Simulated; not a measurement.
# How TlBr (Pm-3m) expands on warming, part 2 of 3

How much does TlBr expand with temperature?

DFT RPBE, scalar-relativistic, plane waves, PAW.

So far. Step 2 (A first coarse run): The start is under 3.3 GPa at this level and looks like an insulator or semiconductor on this mesh.

**4. A second relaxation**

The relaxation is run once more from where the first one ended, as the script does after a large change of volume or of the gap, with mesh and occupations reviewed.

The input, input.yaml:

```yaml
crystal:
  lattice:
    - [4.2054612436, 0.0, 0.0]
    - [0.0, 4.2054612436, 0.0]
    - [0.0, 0.0, 4.2054612436]
  atoms:
    - { symbol: Tl, position: [0.0, 0.0, 0.0] }
    - { symbol: Br, position: [0.5, 0.5, 0.5] }
kpoints:
  mp_grid: { grid: [6, 6, 6] }
hamiltonian:
  xc: rpbe
scf:
  occupations: { method: gaussian, width: 0.02 }
output:
  forces: true
  stress: true
  eigenvalues: true
  write_density: true
  write_potential: true
  elf: true
  volumetric_format: npy
relax:
  adjacent_minimum: "off"
  f_tol: 0.005
  max_steps: 80
  cell: { stress_tol: 0.05 }
```

On the command line:

```console
$ dft run input.yaml --threads 4 --pin off --max-ram 8192MiB --backend cpu --events-out ev --progress --plain --runs-dir out
```

Numbers of over 12 decimals in the logs are rounded to 6 here.

Log:

```text
[...]
Crystal: 2 atoms, lattice volume = 74.377 Å³
Basis set: ecut = 420 eV, 1419 PW (Γ), exchange–correlation on 60×60×60 points (8 copies of the dense FFT grid, shifted against one another)
Bands: 14, of which v1, the nominal top of the filled ones, is band 10 counted from 1 (9 counted from 0)
Symmetry: 48 space group operations
[...]
k-points: 20 of 216
[...]
SCF iter   1: F=—  HF=-14250.358614 eV  |F-HF|=—  |Δ(HF+E_count)|=         —  Δρ=3.05e-3  dr2=1.36e-2  ethr=1.77e-3  ⟨swp⟩=6.8  Hψ=1655  notcnv=0
[...]
SCF iter   6: F=-14250.356142 eV  HF=-14250.356142 eV  |F-HF|=2.67e-8  |Δ(HF+E_count)|=   3.07e-6  Δρ=5.30e-6  dr2=2.75e-8  ethr=5.00e-10  ⟨swp⟩=8.1  Hψ=2311  notcnv=0
SCF 1 converged in 6 iterations: F = -14250.356142 eV  dr2 = 2.75e-8
[...]
relax step   1: F+E_penalty+E_count = -14250.35614184 eV  Δ(F+E_penalty+E_count) = +0.000e0 eV  max|allowed force component| = 1.578e-30 eV/Å  Δτ_max = 0.0000 Å  P = -0.021 GPa  Ω = 74.377 Å³  (6 SCF iters, dr2 threshold 1.00e-7 eV, accepted)
[...]
SCF iter   5: F=-14250.356142 eV  HF=-14250.356142 eV  |F-HF|=9.09e-12  |Δ(HF+E_count)|=  7.57e-10  Δρ=2.06e-7  dr2=1.79e-11  ethr=1.00e-12  ⟨swp⟩=4.8  Hψ=1490  notcnv=0
SCF 2 converged in 5 iterations: F = -14250.356142 eV  dr2 = 1.79e-11
relax step   2: F+E_penalty+E_count = -14250.35614186 eV  Δ(F+E_penalty+E_count) = -1.725e-8 eV  max|allowed force component| = 6.237e-30 eV/Å  Δτ_max = 0.0000 Å  P = -0.021 GPa  Ω = 74.377 Å³  stress off target by 2.07e-2 GPa  SCF on the basis re-selected at this cell (its energy is not comparable with the rows above)  (5 SCF iters)
[...]
SCF converged after 5 iterations
Free energy (F): -14250.356142 eV
[...]
Internal energy: -14250.356142 eV  (E = F + TS)
E sigma→0 (E₀):  -14250.356142 eV
Fermi energy:    4.481847 eV
[...]
--- Stress (GPa, compression-positive) ---
       -0.020701       0.000000       0.000000
       -0.000000      -0.020701       0.000000
        0.000000       0.000000      -0.020701
  P = ⅓ Tr σ = -0.0207 GPa (-0.207 kbar)
--- Band table (eV; the first three rows and the last of 20) ---
  k-point 0: bands = [... 6 lower, -0.9654, 2.6272, 2.6272, 2.6272, 10.0248, 10.0248, 10.0248, 10.8470]
  k-point 1: bands = [... 6 lower, -1.0587, 2.6859, 2.7063, 2.7063, 8.3979, 9.7965, 9.7965, 11.0235]
  k-point 2: bands = [... 6 lower, -1.2595, 2.8751, 2.8751, 2.9781, 6.5522, 9.3313, 9.3313, 11.5140]
  k-point 19: bands = [... 6 lower, 0.4414, 2.1224, 2.1224, 2.1224, 6.1242, 6.1242, 6.1242, 15.3751]
--- Relaxed structure (1 steps of the walk, 1 accepted, 1 SCFs on fresh bases) ---
[...]
cell:  # Å, volume = 74.3774 Å³
    - [4.2054612436, 0.0, 0.0]
    - [0.0, 4.2054612436, 0.0]
    - [0.0, 0.0, 4.2054612436]
  atoms:
    - { symbol: Tl, position: [0.0, 0.0, 0.0] }
    - { symbol: Br, position: [0.5, 0.5, 0.5] }
```

It took 1.5 s on 4 threads of Intel Xeon 6975P-C (Granite Rapids), shared host; peak memory 0.38 GiB.

Little changed from the start: no atom moved by 0.005 Å and no cell edge by 0.1 %.

This step gave:

```
pressure : -0.02070 GPa
```

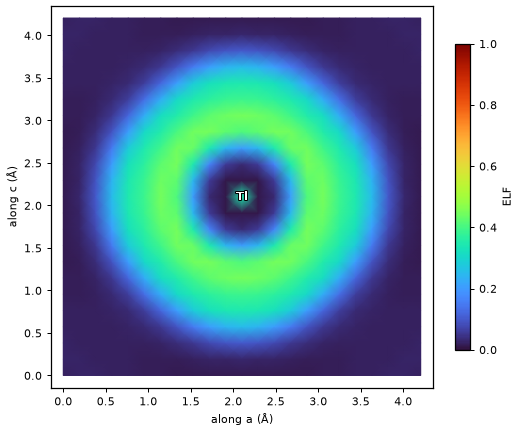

ELF in the ac plane at fractional y = 0.000, with atoms of Tl within 0.2 Å of it. It is the smooth field of the valence electrons, not physical close to the nuclei. The map starts off the cell's origin, so that atoms lie inside it.

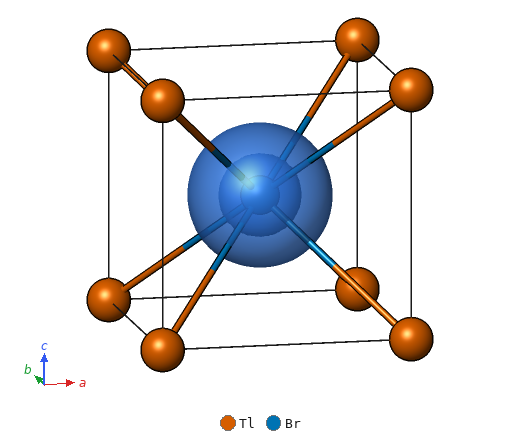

Surface of ELF = 0.8.

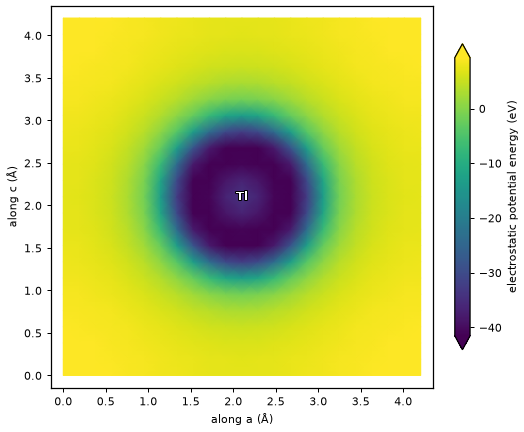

Electrostatic potential energy in the ac plane at fractional y = 0.000, with atoms of Tl within 0.2 Å of it. With pseudopotentials it is smooth inside the atoms' cores, unlike the true potential. The map starts off the cell's origin, so that atoms lie inside it.

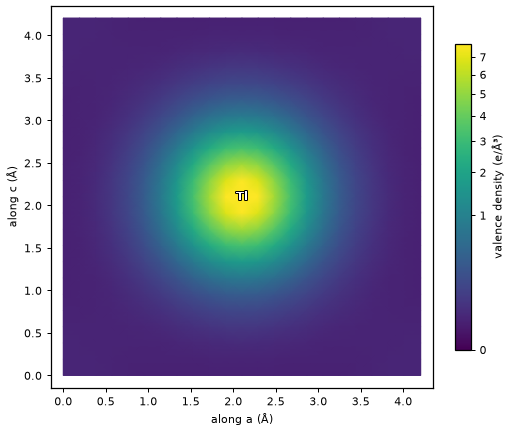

Valence density in the ac plane at fractional y = 0.000, with atoms of Tl within 0.2 Å of it. It is the smooth field of the valence electrons, not physical close to the nuclei. The map starts off the cell's origin, so that atoms lie inside it. The colour scale is stretched toward low values.

**5. Tight relaxation**

The relaxation is repeated with tighter thresholds on force and stress, since phonons are sensitive to what is left; a change of mesh or smearing in the input moves the cell too.

input.yaml, the sections that differ from step 4:

```yaml
scf:
  occupations: { method: fixed }
output:
  forces: true
  stress: true
  eigenvalues: true
relax:
  adjacent_minimum: "off"
  f_tol: 0.001
  max_steps: 60
  cell: { stress_tol: 0.01 }
# crystal, kpoints, hamiltonian: as in step 4
```

Log:

```text
[...]
Crystal: 2 atoms, lattice volume = 74.377 Å³
Basis set: ecut = 420 eV, 1419 PW (Γ), exchange–correlation on 60×60×60 points (8 copies of the dense FFT grid, shifted against one another)
Bands: 14, of which v1, the nominal top of the filled ones, is band 10 counted from 1 (9 counted from 0)
Symmetry: 48 space group operations
[...]
k-points: 20 of 216
[...]
k-point 2: bands = [... 6 lower, -1.2473, 2.8879, 2.8879, 2.9932, 6.5689, 9.3511, 9.3511, 11.5280]
  k-point 19: bands = [... 6 lower, 0.4607, 2.1333, 2.1333, 2.1333, 6.1372, 6.1372, 6.1372, 15.4008]
--- Relaxed structure (3 steps of the walk, 3 accepted, 1 SCFs on fresh bases) ---
[...]
cell:  # Å, volume = 74.2578 Å³
    - [4.203205, 0, 0.0]
    - [0, 4.203205, 0]
    - [0.0, 0, 4.203205]
  atoms:
    - { symbol: Tl, position: [0, 0, 0] }
    - { symbol: Br, position: [0.5, 0.5, 0.5] }
[key lines of the parts left out:]
SCF converged after 9 iterations
Free energy (F): -14250.356156 eV
Fermi energy:    3.303696 eV
P = ⅓ Tr σ = -0.0000 GPa (-0.000 kbar)
```

Run time: 1.1 s. Hardware: 4 threads; peak memory 0.41 GiB; 3.4 s of CPU time.

Little changed from the start: no atom moved by 0.005 Å and no cell edge by 0.1 %.

Numbers from this step:

| Property | Result |
| --- | --- |
| pressure | -4.74e-5 GPa |
| gap on the k-mesh | 2.388 eV |
| volume per atom | 37.13 Å³ |

The residual pressure is -4.7e-5 GPa, small enough for phonons.

**6. A faulty attempt**

This input was changed on purpose, to see how the program answers.

The cell differs from the one that the last finished run ended in (a 4.203 → 4.624 Å, b 4.203 → 4.624 Å, c 4.203 → 4.624 Å).

The input, input.yaml:

```yaml
crystal:
  lattice:
    - [4.6235258544, 0.0, 0.0]
    - [0.0, 4.6235258544, 0.0]
    - [0.0, 0.0, 4.6235258544]
  atoms:
    - { symbol: Tl, position: [0.0, 0.0, 0.0] }
    - { symbol: Br, position: [0.5, 0.5, 0.5] }
kpoints:
  mp_grid: { grid: [6, 6, 6] }
hamiltonian:
  xc: rpbe
scf:
  occupations: { method: fixed }
  max_iter: 80
output:
  eigenvalues: true
phonons:
  method: dfpt
  qmesh: [2, 2, 2]
  thermal_expansion: {}
```

Log:

```text
The last accepted step is kept in <dir> (removed where the run ends without a failure and the disk answers)
Engine: dft, x86_64-unknown-linux-gnu
Pseudopotentials: kind: paw
Pseudopotential: Tl, paw, valence charge 13, recommended cutoff 420 eV (normal), Tl.paw
Pseudopotential: Br, paw, valence charge 7, recommended cutoff 420 eV (normal), Br.paw
Functional definition: RPBE
  parameter kappa = 0.804
  parameter beta = 0.066725
  exchange = rpbe_x(kappa = kappa, mu = beta*pi^2/3)
  correlation = pbe_c(beta = beta)
Crystal: 2 atoms, lattice volume = 98.837 Å³
Basis set: ecut = 487.2 eV, 2469 PW (Γ), exchange–correlation on 72×72×72 points (8 copies of the dense FFT grid, shifted against one another)
Bands: 14, of which v1, the nominal top of the filled ones, is band 10 counted from 1 (9 counted from 0)
Symmetry: 48 space group operations
Space group: Pm-3m (ITA 221), of the structure as read, at distance tolerance 4.6e-5 Å
k-points: 20 of 216
Non-local potential: Tl, projectors of the file, l = 0: 2, l = 1: 2, l = 2: 2, l = 3: 1
Non-local potential: Br, projectors of the file, l = 0: 2, l = 1: 2, l = 2: 2
PAW form: soft (Blöchl's): semilocal exchange-correlation on the pseudo side does not see the compensation charge
PAW frozen core: Tl, regenerated for the run's functional, and the local potential with it (the file was generated under x = pbe(κ = 0.804, μ = 0.219515), c = pbe(β = 0.066725))
PAW frozen core: Br, regenerated for the run's functional, and the local potential with it (the file was generated under x = pbe(κ = 0.804, μ = 0.219515), c = pbe(β = 0.066725))
PAW one-centre angular grid: Tl, 590 points (default); XC on 64 Gauss nodes
PAW one-centre angular grid: Br, 110 points (default); XC on 64 Gauss nodes
Initial density: superposition of atomic densities (neutral atoms: chi_scale 0, normalization atom), corrected by the library's trained network
Initial wavefunctions: pseudopotential atomic-orbital guess
Functional: x = rpbe, c = pbe(β = 0.066725)
SCF iter   1: F=—  HF=-14250.172760 eV  |F-HF|=—  |Δ(HF+E_count)|=         —  Δρ=2.19e-3  dr2=8.23e-3  ethr=1.77e-3  ⟨swp⟩=4.7  Hψ=1279  notcnv=0  defer=32
preconditioner: auto → Resta (q_TF=auto, 2.090 Å⁻¹)  ε∞=2.9  [insulator: Δε(μ)=2.425 eV  Ē_g=12.264 eV  n_scr=18 (ndim 8)  ℏωp=16.7 eV  f_vac=0.000  ε∞_Penn≈2.9]
SCF iter   2: F=—  HF=-14250.172693 eV  |F-HF|=—  |Δ(HF+E_count)|=   6.72e-5  Δρ=1.10e-3  dr2=1.22e-3  ethr=4.11e-5  ⟨swp⟩=2.6  Hψ=636  notcnv=0  defer=34
SCF iter   3: F=—  HF=-14250.173683 eV  |F-HF|=—  |Δ(HF+E_count)|=   9.90e-4  Δρ=5.45e-4  dr2=3.84e-4  ethr=6.12e-6  ⟨swp⟩=2.5  Hψ=480  notcnv=0  defer=34
[...]
E_hartree    = 541.266762
  E_xc         = -495.459236
  E_vxc        = -243.032943  (∫ρ·V_xc dr)
  E_paw        = -12428.549635  (= ΣΔE_a)
  E_vpaw       = -279.775420  (= ΣTr[D̂ρ^β])
  E_aug_tail   = 0.000022  (compensation charges beyond the density's cutoff)
  E_ewald      = -1190.464524
  E_core_change = 0.039525  (= ΣΔE_core)
  E_smearing   = -0.000000  (= −TS)
  E_closure    = 0.000000  (closes the sum)
  Σ components = -14250.174473   (vs F -14250.174473, Δ=0.00e0)
--- Forces (eV/Å), atoms counted from 1 ---
  atom   1  Tl    -0.00000000    -0.00000000     0.00000000
  atom   2  Br     0.00000000    -0.00000000     0.00000000
  max |Σ_I F_I| component: 8.71e-30 eV/Å
--- Stress (GPa, compression-positive) ---
       -1.799332       0.000000       0.000000
        0.000000      -1.799332       0.000000
        0.000000       0.000000      -1.799332
  P = ⅓ Tr σ = -1.7993 GPa (-17.993 kbar)
--- Band table (eV; the first three rows and the last of 20) ---
  k-point 0: bands = [... 6 lower, -3.3297, 0.8423, 0.8423, 0.8423, 6.4780, 6.4780, 6.4780, 8.6333]
  k-point 1: bands = [... 6 lower, -3.3259, 0.8184, 0.8861, 0.8861, 5.3687, 6.3860, 6.3860, 8.8028]
  k-point 2: bands = [... 6 lower, -3.3226, 0.8391, 0.9777, 0.9777, 4.0558, 6.1913, 6.1913, 9.2985]
  k-point 19: bands = [... 6 lower, -2.5614, 0.5146, 0.5146, 0.5146, 4.0433, 4.0433, 4.0433, 11.4755]
── thermal expansion: 3 new cells, 3 in all ──
thermal expansion: relaxation of cell 2
thermal expansion: relaxation of cell 3
── thermal expansion: 3 new cells, 6 in all ──
thermal expansion: relaxation of cell 4
thermal expansion: relaxation of cell 5
thermal expansion: relaxation of cell 6
── thermal expansion: 3 new cells, 9 in all ──
thermal expansion: relaxation of cell 7
thermal expansion: relaxation of cell 8
thermal expansion: relaxation of cell 9
── thermal expansion: 3 new cells, 12 in all ──
[...]
── thermal expansion: 3 new cells, 15 in all ──
thermal expansion: relaxation of cell 13
thermal expansion: relaxation of cell 14
thermal expansion: relaxation of cell 15
── thermal expansion: 2 new cells, 17 in all ──
thermal expansion: relaxation of cell 16
thermal expansion: lower-state search of cell 16
thermal expansion: phonons of cell 16
WARN: thermal expansion: vibrations_at_or_below_zero in the phonons of 1 cell: 16
this run last wrote the structure of step 1 to <dir>
--- Relaxed structure (1 steps of the walk, 1 accepted, 0 SCFs on fresh bases) ---
  F+E_penalty+E_count = -14250.17447338 eV   max|allowed force component| = 4.585e-30 eV/Å
  atoms:
    - { symbol: Tl, position: [0.0, 0.0, 0.0] }
    - { symbol: Br, position: [0.5, 0.5, 0.5] }
--- Thermal expansion: 17 cells in 6 rounds, 0 GPa ---
  no lower state was reached at cell 16
  not told: vibrations stand at or below zero in cell 16 (1.875 modes a cell, the lowest at -29.6 cm⁻¹): the crystal is at no minimum there, or its k-points are too few: type the crystal that it becomes, another pressure, or a denser kpoints.mp_grid, in a new run
  vibrations_at_or_below_zero in the phonons of 1 cell: 16
Error: vibrations stand at or below zero in cell 16 (1.875 modes a cell, the lowest at -29.6 cm⁻¹): the crystal is at no minimum there, or its k-points are too few: type the crystal that it becomes, another pressure, or a denser kpoints.mp_grid, in a new run
[key lines of the parts left out:]
SCF converged after 9 iterations
Free energy (F): -14250.174473 eV
Fermi energy:    1.084805 eV
```

Elapsed: 31 s, on 4 threads; peak memory 0.7 GiB.

The run ended with an error after its SCF cycle had converged; no result of it is taken.

The program's message: “vibrations stand at or below zero in cell 16 (1.875 modes a cell, the lowest at -29.6 cm⁻¹): the crystal is at no minimum there, or its k-points are too few: type the crystal that it becomes, another …”

The fault put into the input: a lattice 10 % too large as the start.

**7. The quasi-harmonic study**

The study relaxes the crystal at several strains, solves the phonons on some of them and minimises the free energy at each temperature (static energy, vibrations, the electrons in a metal, and PV under a set pressure); the q-mesh sets how far the force constants reach.

The input, input.yaml:

```yaml
crystal:
  lattice:
    - [4.2032053222, 0.0, 0.0]
    - [0.0, 4.2032053222, 0.0]
    - [0.0, 0.0, 4.2032053222]
  atoms:
    - { symbol: Tl, position: [0.0, 0.0, 0.0] }
    - { symbol: Br, position: [0.5, 0.5, 0.5] }
kpoints:
  mp_grid: { grid: [6, 6, 6] }
hamiltonian:
  xc: rpbe
scf:
  occupations: { method: fixed }
output:
  eigenvalues: true
phonons:
  method: dfpt
  qmesh: [2, 2, 2]
  temperatures: { t_max: 500.0, t_step: 25 }
  thermal_expansion: {}
```

Log:

```text
The last accepted step is kept in <dir> (removed where the run ends without a failure and the disk answers)
Engine: dft, x86_64-unknown-linux-gnu
Pseudopotentials: kind: paw
Pseudopotential: Tl, paw, valence charge 13, recommended cutoff 420 eV (normal), Tl.paw
Pseudopotential: Br, paw, valence charge 7, recommended cutoff 420 eV (normal), Br.paw
Functional definition: RPBE
  parameter kappa = 0.804
  parameter beta = 0.066725
  exchange = rpbe_x(kappa = kappa, mu = beta*pi^2/3)
  correlation = pbe_c(beta = beta)
Crystal: 2 atoms, lattice volume = 74.258 Å³
Basis set: ecut = 487.2 eV, 1839 PW (Γ), exchange–correlation on 64×64×64 points (8 copies of the dense FFT grid, shifted against one another)
Bands: 14, of which v1, the nominal top of the filled ones, is band 10 counted from 1 (9 counted from 0)
Symmetry: 48 space group operations
Space group: Pm-3m (ITA 221), of the structure as read, at distance tolerance 4.2e-5 Å
k-points: 20 of 216
Non-local potential: Tl, projectors of the file, l = 0: 2, l = 1: 2, l = 2: 2, l = 3: 1
Non-local potential: Br, projectors of the file, l = 0: 2, l = 1: 2, l = 2: 2
PAW form: soft (Blöchl's): semilocal exchange-correlation on the pseudo side does not see the compensation charge
PAW frozen core: Tl, regenerated for the run's functional, and the local potential with it (the file was generated under x = pbe(κ = 0.804, μ = 0.219515), c = pbe(β = 0.066725))
PAW frozen core: Br, regenerated for the run's functional, and the local potential with it (the file was generated under x = pbe(κ = 0.804, μ = 0.219515), c = pbe(β = 0.066725))
PAW one-centre angular grid: Tl, 590 points (default); XC on 64 Gauss nodes
PAW one-centre angular grid: Br, 110 points (default); XC on 64 Gauss nodes
Initial density: superposition of atomic densities (neutral atoms: chi_scale 0, normalization atom), corrected by the library's trained network
Initial wavefunctions: pseudopotential atomic-orbital guess
Functional: x = rpbe, c = pbe(β = 0.066725)
SCF iter   1: F=—  HF=-14250.359946 eV  |F-HF|=—  |Δ(HF+E_count)|=         —  Δρ=3.04e-3  dr2=1.34e-2  ethr=1.77e-3  ⟨swp⟩=4.8  Hψ=1288  notcnv=0  defer=32
preconditioner: auto → Resta (q_TF=auto, 2.192 Å⁻¹)  ε∞=3.3  [insulator: Δε(μ)=2.418 eV  Ē_g=12.803 eV  n_scr=18 (ndim 8)  ℏωp=19.3 eV  f_vac=0.000  ε∞_Penn≈3.3]
SCF iter   2: F=—  HF=-14250.357494 eV  |F-HF|=—  |Δ(HF+E_count)|=   2.45e-3  Δρ=1.17e-3  dr2=9.22e-4  ethr=6.72e-5  ⟨swp⟩=2.5  Hψ=616  notcnv=0  defer=34
SCF iter   3: F=—  HF=-14250.357563 eV  |F-HF|=—  |Δ(HF+E_count)|=   6.85e-5  Δρ=5.47e-4  dr2=2.47e-4  ethr=4.61e-6  ⟨swp⟩=2.5  Hψ=503  notcnv=0  defer=34
[...]
relax step   1: F+E_penalty+E_count = -14250.35772775 eV  Δ(F+E_penalty+E_count) = +0.000e0 eV  max|allowed force component| = 3.501e-30 eV/Å  Δτ_max = 0.0000 Å  (9 SCF iters, accepted)
SCF converged after 9 iterations
Free energy (F): -14250.357728 eV
Harris-Foulkes:  -14250.357728 eV  (|F-HF|=1.82e-12)
Internal energy: -14250.357728 eV  (E = F + TS)
E sigma→0 (E₀):  -14250.357728 eV
Fermi energy:    3.303684 eV
--- Per-component energies (eV) ---
  E_band       = -71.276978
  E_kinetic    = 463.585617
  E_local      = -1335.599996  (includes V_loc(G=0)·N_el)
  E_nonlocal   = 387.068961
  E_hartree    = 468.973138
  E_xc         = -496.260523
  E_vxc        = -244.364622  (∫ρ·V_xc dr)
  E_paw        = -12428.653496  (= ΣΔE_a)
  E_vpaw       = -279.913230  (= ΣTr[D̂ρ^β])
  E_aug_tail   = 0.000023  (compensation charges beyond the density's cutoff)
  E_ewald      = -1309.510977
  E_core_change = 0.039525  (= ΣΔE_core)
  E_smearing   = -0.000000  (= −TS)
  E_closure    = 0.000000  (closes the sum)
  Σ components = -14250.357728   (vs F -14250.357728, Δ=0.00e0)
--- Forces (eV/Å), atoms counted from 1 ---
  atom   1  Tl    -0.00000000     0.00000000    -0.00000000
  atom   2  Br     0.00000000    -0.00000000     0.00000000
  max |Σ_I F_I| component: 6.67e-30 eV/Å
--- Stress (GPa, compression-positive) ---
       -0.000422       0.000000       0.000000
        0.000000      -0.000422       0.000000
        0.000000       0.000000      -0.000422
  P = ⅓ Tr σ = -0.0004 GPa (-0.004 kbar)
--- Band table (eV; the first three rows and the last of 20) ---
  k-point 0: bands = [... 6 lower, -0.9502, 2.6390, 2.6390, 2.6390, 10.0476, 10.0476, 10.0476, 10.8609]
  k-point 1: bands = [... 6 lower, -1.0445, 2.6985, 2.7184, 2.7184, 8.4174, 9.8182, 9.8182, 11.0374]
  k-point 2: bands = [... 6 lower, -1.2472, 2.8878, 2.8878, 2.9931, 6.5687, 9.3508, 9.3508, 11.5278]
  k-point 19: bands = [... 6 lower, 0.4610, 2.1332, 2.1332, 2.1332, 6.1371, 6.1371, 6.1371, 15.4003]
── thermal expansion: 3 new cells, 3 in all ──
thermal expansion: relaxation of cell 2
thermal expansion: relaxation of cell 3
── thermal expansion: 2 new cells, 5 in all ──
thermal expansion: relaxation of cell 4
thermal expansion: lower-state search of cell 4
thermal expansion: phonons of cell 4
WARN: thermal expansion: vibrations_at_or_below_zero in the phonons of 1 cell: 4
this run last wrote the structure of step 1 to <dir>
--- Relaxed structure (1 steps of the walk, 1 accepted, 0 SCFs on fresh bases) ---
  F+E_penalty+E_count = -14250.35772775 eV   max|allowed force component| = 3.501e-30 eV/Å
  atoms:
    - { symbol: Tl, position: [0.0, 0.0, 0.0] }
    - { symbol: Br, position: [0.5, 0.5, 0.5] }
--- Thermal expansion: 5 cells in 2 rounds, 0 GPa ---
  no lower state was reached at cell 4
  not told: vibrations stand at or below zero in cell 4 (1.875 modes a cell, the lowest at -29.6 cm⁻¹): the crystal is at no minimum there, or its k-points are too few: type the crystal that it becomes, another pressure, or a denser kpoints.mp_grid, in a new run
  vibrations_at_or_below_zero in the phonons of 1 cell: 4
Error: vibrations stand at or below zero in cell 4 (1.875 modes a cell, the lowest at -29.6 cm⁻¹): the crystal is at no minimum there, or its k-points are too few: type the crystal that it becomes, another pressure, or a denser kpoints.mp_grid, in a new run
```

Elapsed: 23 s, on 4 threads; peak memory 0.71 GiB.

The run ended with an error.

The program's message: “vibrations stand at or below zero in cell 4 (1.875 modes a cell, the lowest at -29.6 cm⁻¹): the crystal is at no minimum there, or its k-points are too few: type the crystal that it becomes, another p …”

[end of part 2 of 3]

[Logs are printed without paths, hosts, clocks, repeated set-up lines and the standing remarks that a program may print on its own settings, such as how far it seeks lower states.]

[Hosts, paths, dates, database ids (printed as entryN), source tags and the programs' standing remarks are cut or masked in the printed files.]

[A step with changed settings may run another functional than the one named; its input shows which.]
